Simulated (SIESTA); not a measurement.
## ZrNbB₂: 5 runs along one coordinate

System: ZrNbB₂ (Amm2, 4 atoms in the cell).
Method: Kohn-Sham DFT of a periodic cell, PBEsol, PseudoDojo 0.4 standard, converted to PSML, no spin polarisation (SIESTA 5.4.2).

The 5 runs differ only in the geometry, by an even scaling of the cell at fixed fractional positions. The structure derives from a Materials Project entry.

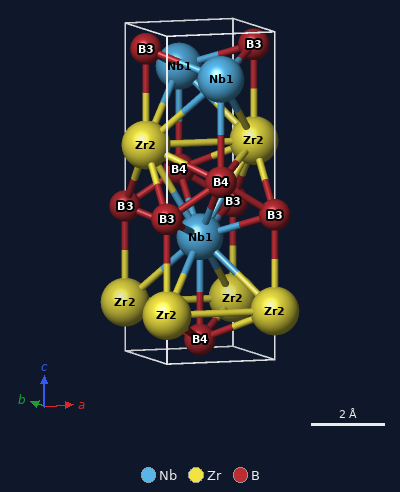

Figure 1. The structure of run 3 (ball-and-stick view of the cell 2 times as large as that of the calculation, set on its symmetry axes, seen slightly off an axis; atoms are numbered from 1 in the order of the input). An atom can appear more than once, as a periodic image.

## Input of run 3
```
SystemName                      ZrNbB2
SystemLabel                     ZrNbB2
NumberOfSpecies                 3
NumberOfAtoms                   4
%block ChemicalSpeciesLabel
  1  41 Nb
  2  40 Zr
  3   5 B
%endblock ChemicalSpeciesLabel

LatticeConstant                 1.0 Ang
%block LatticeVectors
     3.1715439986     0.0000000000     0.0000000000
     0.0000000000     1.7019261501     4.5611365747
     0.0000000000    -1.7019261501     4.5611365747
%endblock LatticeVectors
AtomicCoordinatesFormat         Fractional
%block AtomicCoordinatesAndAtomicSpecies
     0.5000000000     0.8617740000     0.8617740000  1  Nb
     0.0000000000     0.1483710000     0.1483710000  2  Zr
     0.0000000000     0.4418800000     0.4418800000  3  B
     0.5000000000     0.5479740000     0.5479740000  3  B
%endblock AtomicCoordinatesAndAtomicSpecies

%block kgrid.MonkhorstPack
    8   0   0  0.0
    0   8   0  0.0
    0   0   8  0.0
%endblock kgrid.MonkhorstPack
XC.Functional                   GGA
XC.Authors                      PBEsol
PAO.BasisSize                   DZP
PAO.EnergyShift                 0.003 Ry
Mesh.Cutoff                     800 Ry
OccupationFunction              FD
ElectronicTemperature           0.05 eV
MaxSCFIterations                120
SCF.MustConverge                false
SCF.Mixer.Method                Pulay
SCF.Mixer.Weight                0.25
SCF.Mixer.History               8
SCF.DM.Tolerance                5.0e-05
SCF.H.Tolerance                 1.0e-03 eV
WriteForces                     true
Charge.Mulliken                 end
%block PAO.Basis
  Nb 5
  n=4 0 2
    3.366 0.000
  n=5 0 2
    9.113 0.000
  n=4 1 2
    3.905 0.000
  n=5 1 1
    9.113
  n=4 2 2
    7.312 0.000
  Zr 5
  n=4 0 2
    3.497 0.000
  n=5 0 2
    8.986 0.000
  n=4 1 2
    4.065 0.000
  n=5 1 1
    8.986
  n=4 2 2
    7.326 0.000
%endblock PAO.Basis
```

Command:
```bash
siesta < ZrNbB2.fdf > ZrNbB2.out 2>&1
```

Run 4 has the same physical settings and fractional positions; its lattice vectors (Å) are:
```
   3.192974    0.000000    0.000000
   0.000000    1.713426    4.591956
   0.000000   -1.713426    4.591956
```

## Results, with one run withheld

| run | volume per atom (Å³) | free energy per atom, from the lowest run given (meV) | pressure (GPa) |
| --- | --- | --- | --- |
| 1 | 11.807 | 13.17 | 9.49 |
| 2 | 12.059 | 2.57 | 4.13 |
| 3 | 12.310 | 0.00 | −0.76 |
| 4 | 12.561 | ? | ? |
| 5 | 12.812 | 16.14 | −9.22 |

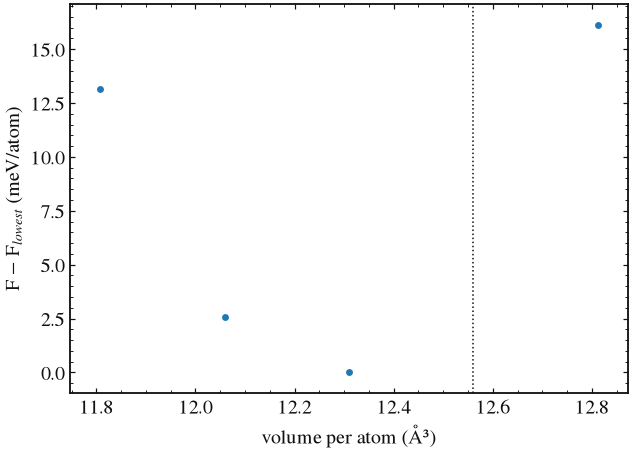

Figure 2. Free energy per atom of the runs given; the dotted line marks run 4.

Fit the runs given and predict run 4.

A quadratic polynomial in V^(−2/3) (the Birch–Murnaghan form), fitted to the 4 runs given, misses them by at most 0.03 meV per atom. With x = V^(−2/3) − 0.18831 Å⁻², it reads F = −0.030207 + 343.56 x + 5.6287e+05 x² (meV per atom). At run 4 it gives 4.79 meV per atom, and the run itself gives 4.76. The slope of the fit gives a pressure −dF/dV of −5.21 GPa there, and the run prints −5.21 GPa. The fit has its minimum at 12.267 Å³ per atom, where V d²F/dV² gives 231 GPa. Cell shape and fractional positions are held, so this is the stiffness under even scaling; the relaxed bulk modulus wasn't computed.

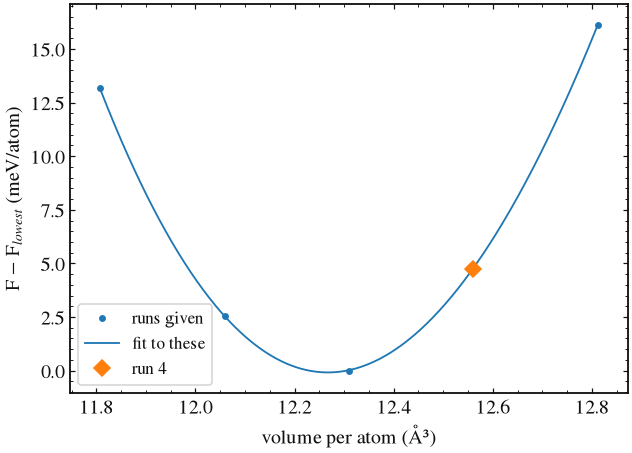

Figure 3. The fit and the withheld run.

## Some lines of the output (run 4)
```
[...]
outcell: Cell volume (Ang**3)        :     50.2445
stepf: Fermi-Dirac step function
siesta: Etot    =     -3222.440405
siesta: FreeEng =     -3222.454327
        iscf     Eharris(eV)        E_KS(eV)     FreeEng(eV)     dDmax    Ef(eV) dHmax(eV)
siesta: E_KS(eV) =            -3232.9476
siesta: E_KS - E_eggbox =     -3232.9476
siesta: Etot    =     -3232.947611
siesta: FreeEng =     -3232.959338
siesta:         Fermi =      -7.427861
siesta: Cell volume =         50.244491 Ang**3
    Orbital volume contribution        =           5.645965 eV
```

Notes: Points of doubt noted for this run: mulliken charges of long orbitals. With a small basis of atomic orbitals these values can differ much from converged plane-wave results.

Time and hardware: 5 timed runs behind this (PBEsol single point; inputs of 4 atoms) took 7.1 to 8.5 min of wall time each (median 7.9 min), on one thread of Arm Neoverse V1. Launch command of the longest: `siesta ZrNbB2.fdf > ZrNbB2.out 2>&1`. The hosts were shared with other jobs, which can slow a run.
